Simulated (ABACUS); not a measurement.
**Energy of KCl along an even scaling of the cell**

System: KCl (Fm-3m, 2 atoms in the cell).
Method: Kohn-Sham DFT of a periodic cell, PBE, PseudoDojo NC SR 0.4.1 PBE standard, no spin polarisation (ABACUS 3.10.1).

The 7 runs differ only in the geometry, by an even scaling of the cell at fixed fractional positions. The structure derives from an entry of the Crystallography Open Database.

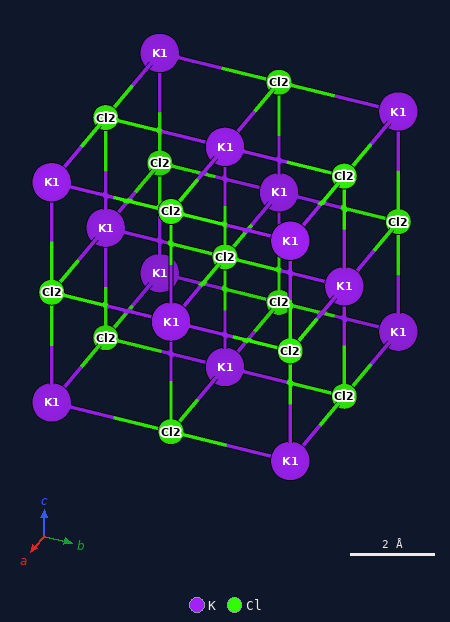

Figure 1. The structure of run 4 (ball-and-stick view of the cell 4 times as large as that of the calculation, set on its symmetry axes, seen at an oblique angle; atoms are numbered from 1 in the order of the input).

**Input of run 4**
```
INPUT_PARAMETERS
suffix              KCl
calculation         scf
basis_type          lcao
pseudo_dir          ./
orbital_dir         ./
symmetry            1
dft_functional      pbe
ecutwfc             100
pseudo_rcut         10
nspin               1
nbands              12
ks_solver           genelpa
smearing_method     fd
smearing_sigma      0.00367493
scf_thr             1e-07
scf_nmax            100
mixing_type         broyden
mixing_beta         0.7
cal_force           1
cal_stress          1
out_mul             1
```

**File STRU of run 4**
```
ATOMIC_SPECIES
K 39.0983 K.upf
Cl 35.4500 Cl.upf

NUMERICAL_ORBITAL
K_confined-atom_10au_3s2p1d.orb
Cl_confined-atom_7au_2s2p1d.orb

LATTICE_CONSTANT
1.8897261246

LATTICE_VECTORS
0.0000000000 3.1464700000 3.1464700000
3.1464700000 0.0000000000 3.1464700000
3.1464700000 3.1464700000 0.0000000000

ATOMIC_POSITIONS
Direct

K
0.0
1
0.0000000000 0.0000000000 0.0000000000 1 1 1

Cl
0.0
1
0.5000000000 0.5000000000 0.5000000000 1 1 1
```

**File KPT of run 4**
```
K_POINTS
0
Gamma
7 7 7 0 0 0
```

Command:
```bash
OMP_NUM_THREADS=1 mpirun -np 4 abacus > log
```

Run 6 differs from it as follows:
```diff
-0.0000000000 3.1464700000 3.1464700000
-3.1464700000 0.0000000000 3.1464700000
-3.1464700000 3.1464700000 0.0000000000
+0.0000000000 3.1878756693 3.1878756693
+3.1878756693 0.0000000000 3.1878756693
+3.1878756693 3.1878756693 0.0000000000
```

**Results, with one run withheld**

```csv
run,volume per atom (Å³),"free energy per atom, from the lowest run given (meV)",pressure (GPa),gap on the mesh (eV)
1,29.282,19.24,2.25,5.55
2,29.905,11.59,1.70,5.47
3,30.528,5.97,1.20,5.40
4,31.151,2.20,0.75,5.32
5,31.774,0.03,0.36,5.25
6,32.397,?,?,?
7,33.020,0.00,−0.32,5.12
```

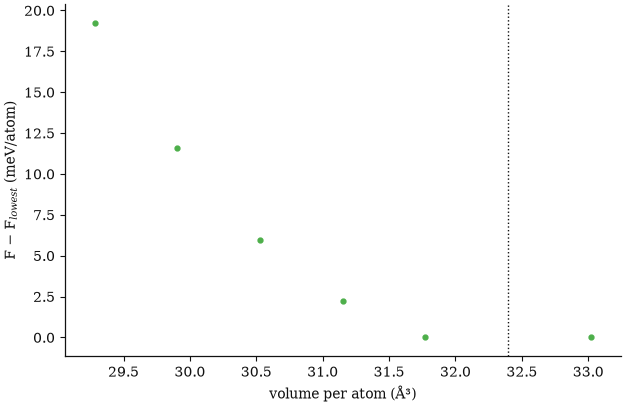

Figure 2. Free energy per atom of the runs given; the dotted line marks run 6.

What should run 6 give?

A cubic polynomial in V^(−2/3) (the Birch–Murnaghan form), fitted to the 6 runs given, misses them by at most 0.01 meV per atom. With x = V^(−2/3) − 0.10155 Å⁻², it reads F = 3.4982 + 2644.7 x + 4.2606e+05 x² + 1.1961e+06 x³ (meV per atom). At run 6 it gives −0.64 meV per atom, and the run itself gives −0.65. The slope of the fit gives a pressure −dF/dV of 0.00 GPa there, and the run prints 0.00 GPa. The fit has its minimum at 32.395 Å³ per atom, where V d²F/dV² gives 17.7 GPa: the bulk modulus at this level, since symmetry fixes the shape and the positions. The gap on the mesh goes, without turning, from 5.55 eV in run 1 to 5.12 eV in run 7; run 6 has 5.19 eV. These are gaps of this functional on this mesh, which can miss the band edges; they aren't the measured gap.

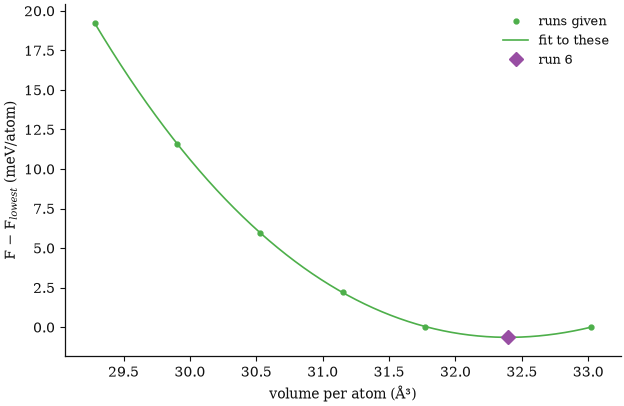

Figure 3. The fit and the withheld run.

**Some lines of the output (run 6)**
```
[...]
 E_Fermi        0.1710070149         2.3266698007
 E_Fermi        0.1438734264         1.9574983895
 E_Fermi        0.1458601895         1.9845296886
 E_Fermi        0.1449430413         1.9720512465
 E_Fermi        0.1451585638         1.9749835817
 E_Fermi        0.1451565673         1.9749564179
 E_Fermi        0.1451743728         1.9751986733
 E_Fermi        0.1451691325         1.9751273761
 E_KS(sigma->0) -93.1928760738       -1267.9541276120
 E_Fermi        0.1451696773         1.9751347881
 final etot is -1267.9541276 eV
 EFERMI = 1.9751347881 eV
 TOTAL-PRESSURE: -0.002705 KBAR
 !FINAL_ETOT_IS -1267.9541276119591657 eV
```

Notes: Points of doubt noted for this run: home made orbitals.

Wall-clock times with 2 atoms in the input: PBE equation of state (6 runs), 6.5 to 7.6 s each; PBE single point, 7.2 s. They ran on 4 MPI ranks of AMD EPYC 7B13 (Zen 3). This isn't a like-for-like benchmark. The hosts were shared with other jobs.
